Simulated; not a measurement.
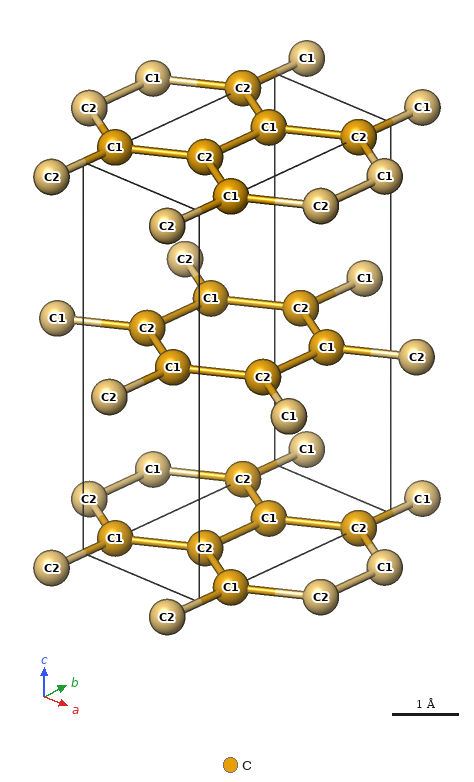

Fig. 1: The structure (ball-and-stick view of the cell 4 times as large as that of the calculation, set on its symmetry axes, seen at an oblique angle; neighbours outside the cell are drawn fainter; atoms are numbered from 1 in the order of the input).

**C: single-point calculation**

- system: C (Fmmm, 2 atoms in the cell)
- method: DFT PBE, scalar-relativistic, plane waves, PAW; levels and slopes on a dense k mesh at the converged density, no spin polarisation

The structure derives from an entry of the Crystallography Open Database. Figures and captions count atoms from 1; the log counts them from 0 in places.

**The input**
```yaml
crystal:
  lattice:
    - [0.0, 2.127, 3.348]
    - [1.228, 0.0, 3.348]
    - [1.228, 2.127, 0.0]
  atoms:
    - { symbol: C, position: [0.16667, 0.83333, 0.16667] }
    - { symbol: C, position: [0.83333, 0.16667, 0.83333] }
basis:
  ecutwfc: 420
kpoints:
  mp_grid: { grid: [20, 20, 20] }
hamiltonian:
  xc: pbe
scf:
  occupations: { method: gaussian, width: 0.05 }
output:
  forces: true
  eigenvalues: true
  eigenstates:
    nscf_kmesh: { grid: [18, 18, 18] }
    top_band: c6
    de_dk: true
    localisation: false
  stress: true
checkpoint:
  write: ck
  compress: false
  write_wavefunctions: false
  write_every: 100000
```

Hardware: 1 thread of Arm Neoverse V1, 24 GiB of memory available, shared host.

Launched with:
```bash
dft run input.yaml --threads 1 --pin off --max-ram 3072MiB --backend cpu --events-out ev --progress --plain --runs-dir out
```

**Log**
```
Engine: dft, aarch64-unknown-linux-gnu
Pseudopotentials: kind: paw
Pseudopotential: C, paw, valence charge 4, recommended cutoff 420 eV (normal), C.paw
Functional definition: PBE
  parameter kappa = 0.804
  parameter beta = 0.06672455060314922
  exchange = pbe_x(kappa = kappa, mu = beta*pi^2/3)
  correlation = pbe_c(beta = beta)
Crystal: 2 atoms, lattice volume = 17.490 Å³
Basis set: ecut = 420 eV, 333 PW (Γ), exchange–correlation on 54×48×36 points (8 copies of the dense FFT grid, shifted against one another)
Bands: 8, of which v1, the nominal top of the filled ones, is band 4 counted from 1 (3 counted from 0)
Symmetry: 8 space group operations
Space group: Fmmm (ITA 69), of the structure as read, at distance tolerance 2.6e-5 Å
k-points: 1166 of 8000
Non-local potential: C, projectors of the file, l = 0: 2, l = 1: 2, l = 2: 1
PAW form: soft (Blöchl's): semilocal exchange-correlation on the pseudo side does not see the compensation charge
PAW one-centre angular grid: C, 110 points (default); XC on 64 Gauss nodes
Initial density: superposition of atomic densities (neutral atoms: chi_scale 0, normalization atom), corrected by the library's trained network
Initial wavefunctions: pseudopotential atomic-orbital guess
Functional: x = pbe(κ = 0.804, μ = 0.2195149727645171), c = pbe(β = 0.06672455060314922)
SCF iter   1: F=—  HF=-501.850789 eV  |F-HF|=—  |Δ(HF+E_count)|=         —  Δρ=2.26e-3  dr2=7.08e-4  ethr=1.77e-3  ⟨swp⟩=4.2  Hψ=60680  notcnv=0
preconditioner: auto → none  [metal: Δε(μ)=0.038 eV  Ē_g=18.539 eV  σ=0.050 eV  W_gap=0.41  n_scr=2 (ndim 8)  ℏωp=25.1 eV  f_vac=0.005  D(μ)=0.05/eV (n_scr^D=0)  sad-step TF]
SCF iter   2: F=—  HF=-501.851397 eV  |F-HF|=—  |Δ(HF+E_count)|=   6.08e-4  Δρ=1.56e-3  dr2=4.47e-4  ethr=8.85e-6  ⟨swp⟩=2.9  Hψ=23433  notcnv=0
SCF iter   3: F=—  HF=-501.851396 eV  |F-HF|=—  |Δ(HF+E_count)|=   1.15e-6  Δρ=3.64e-4  dr2=1.72e-5  ethr=5.59e-6  ⟨swp⟩=2.9  Hψ=14190  notcnv=0
SCF iter   4: F=—  HF=-501.851406 eV  |F-HF|=—  |Δ(HF+E_count)|=   9.60e-6  Δρ=1.81e-4  dr2=2.09e-6  ethr=2.15e-7  ⟨swp⟩=2.9  Hψ=14163  notcnv=0
SCF iter   5: F=—  HF=-501.851408 eV  |F-HF|=—  |Δ(HF+E_count)|=   1.93e-6  Δρ=1.49e-5  dr2=3.72e-8  ethr=2.62e-8  ⟨swp⟩=1.8  Hψ=10324  notcnv=0
SCF iter   6: F=—  HF=-501.851407 eV  |F-HF|=—  |Δ(HF+E_count)|=   1.12e-7  Δρ=8.63e-6  dr2=7.53e-9  ethr=4.64e-10  ⟨swp⟩=2.4  Hψ=13086  notcnv=0
SCF iter   7: F=—  HF=-501.851407 eV  |F-HF|=—  |Δ(HF+E_count)|=   2.54e-9  Δρ=6.88e-7  dr2=5.54e-11  ethr=9.41e-11  ⟨swp⟩=2.5  Hψ=14117  notcnv=0
SCF iter   8: F=-501.851407 eV  HF=-501.851407 eV  |F-HF|=3.41e-13  |Δ(HF+E_count)|=  1.30e-11  Δρ=2.59e-8  dr2=3.17e-14  ethr=1.00e-12  ⟨swp⟩=6.0  Hψ=35341  notcnv=0
the search or the solves at the SCF's close seem to have found levels that the self-consistency loop had missed (the run counts 2). By its estimate they hold under 1e-12 electrons; where the run keeps them, the occupations were computed again with them
SCF 1 converged in 8 iterations: F = -501.851407 eV  dr2 = 3.17e-14
  greatest PAW one-centre occupation: 0.675 electrons in one spin orbital (limit 2), on the C atom at site 1 (counted from 0), in its partial waves of l = 0
```

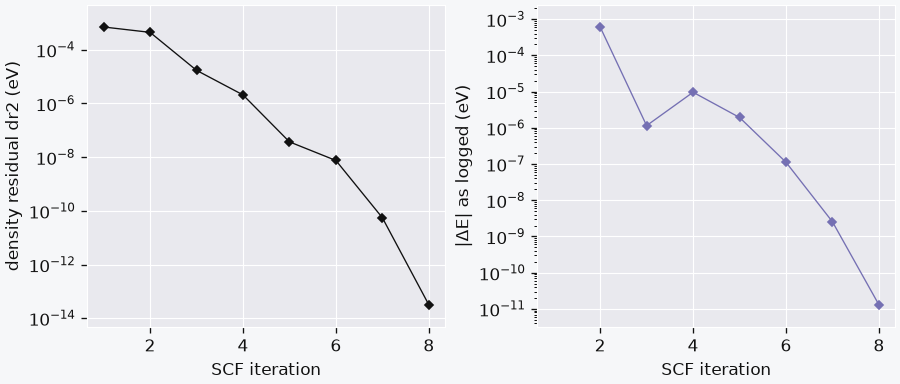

Fig. 2: Convergence of the self-consistent field: density residual dr2 and size of the energy change against the SCF iteration. The residual falls at every step.

```
NSCF: frozen V_eff on 865 k-points
SCF converged after 8 iterations
Free energy (F): -501.851407 eV
Harris-Foulkes:  -501.851407 eV  (|F-HF|=3.41e-13)
Internal energy: -501.851345 eV  (E = F + TS)
E sigma→0 (E₀):  -501.851376 eV
Entropy (-TS):   -0.000063 eV (-0.031 meV/atom)
Fermi energy:    7.355497 eV
--- Per-component energies (eV) ---
  E_band       = -16.612157
  E_kinetic    = 182.568469
  E_local      = -305.972391  (includes V_loc(G=0)·N_el)
  E_nonlocal   = 54.776653
  E_hartree    = 92.429141
  E_xc         = -96.220810
  E_vxc        = -119.153479  (∫ρ·V_xc dr)
  E_paw        = -198.755808  (= ΣΔE_a)
  E_vpaw       = -13.689707  (= ΣTr[D̂ρ^β])
  E_aug_tail   = 0.000015  (compensation charges beyond the density's cutoff)
  E_ewald      = -230.676614
  E_smearing   = -0.000063  (= −TS)
  E_closure    = -0.000000  (closes the sum)
  Σ components = -501.851407   (vs F -501.851407, Δ=0.00e0)
--- Forces (eV/Å), atoms counted from 1 ---
  atom   1  C      0.00000000     0.01778300     0.00000000
  atom   2  C      0.00000000    -0.01778300     0.00000000
  max |Σ_I F_I| component: 0.00e0 eV/Å
--- Stress (GPa, compression-positive) ---
        5.004245       0.000000       0.000000
        0.000000       4.789947       0.000000
        0.000000       0.000000       3.998803
  P = ⅓ Tr σ = 4.5977 GPa (45.977 kbar)
--- Band table (eV; the first three rows and the last of 1166) ---
  k-point 0: bands = ["-12.6524", "0.4719", "4.0772", "4.1030", "11.3532", "15.5088", "15.5813", "18.5998"]
  k-point 1: bands = ["-12.5906", "0.5254", "3.8543", "3.9557", "11.4567", "15.5923", "15.7921", "18.3759"]
  k-point 2: bands = ["-12.4056", "0.6857", "3.1812", "3.6039", "11.7659", "15.6433", "16.5239", "17.7361"]
  k-point 1165: bands = ["-12.3486", "-1.5084", "4.0663", "4.0899", "15.4776", "15.5459", "17.6671", "18.7423"]
--- Fermi surface from the table of eigenstates not read: on its mesh, or on one of the eight of every second point, the electrons fill whole bands (an insulator's do; a metal wants a denser output.eigenstates.nscf_kmesh) ---
```

**Summary**

| quantity | value |
| --- | --- |
| outcome | converged |
| space group (tolerance 0.01 Å) | Fmmm (69) |
| electrons treated | 8 |
| free energy | −501.8514 eV |
| Fermi energy | 7.355 eV |
| band gap | none (metallic) |
| pressure | 4.60 GPa |
| largest force (length of the vector) | 0.018 eV/Å |
| wall time | 27 s |
| peak memory | 0.45 GiB |
